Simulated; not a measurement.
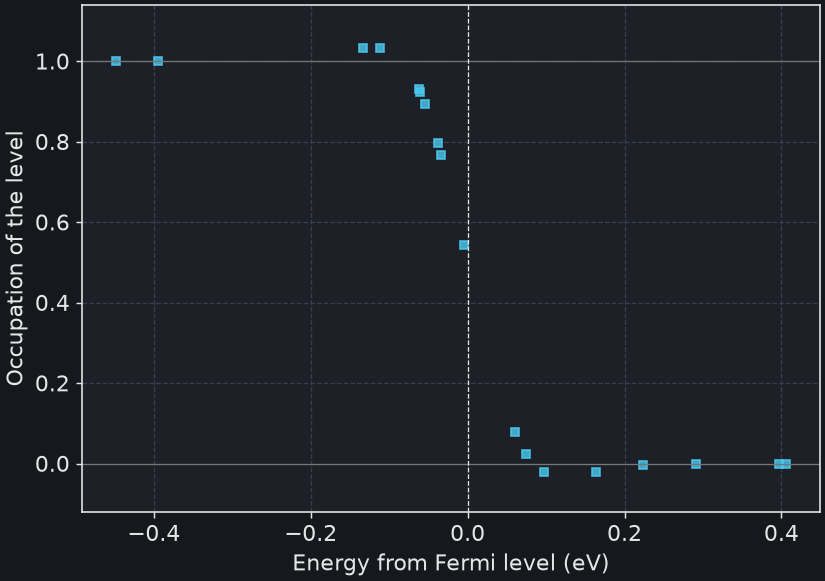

Occupations of the one-electron levels of the k mesh against their energy, from a run on Pb, space group Fm-3m, 1 atom in the cell, with the program.

Question: Name the smearing function and its width.

Answer: Methfessel-Paxton smearing with a width of 0.1 eV. The occupations overshoot on both sides, up to 1.034 below the Fermi level and down to −0.022 above it.

Timing: the run behind this took 12 s of wall time on one thread of AMD EPYC 9R45 (Zen 5). The host was shared with other jobs. The program was a development build.
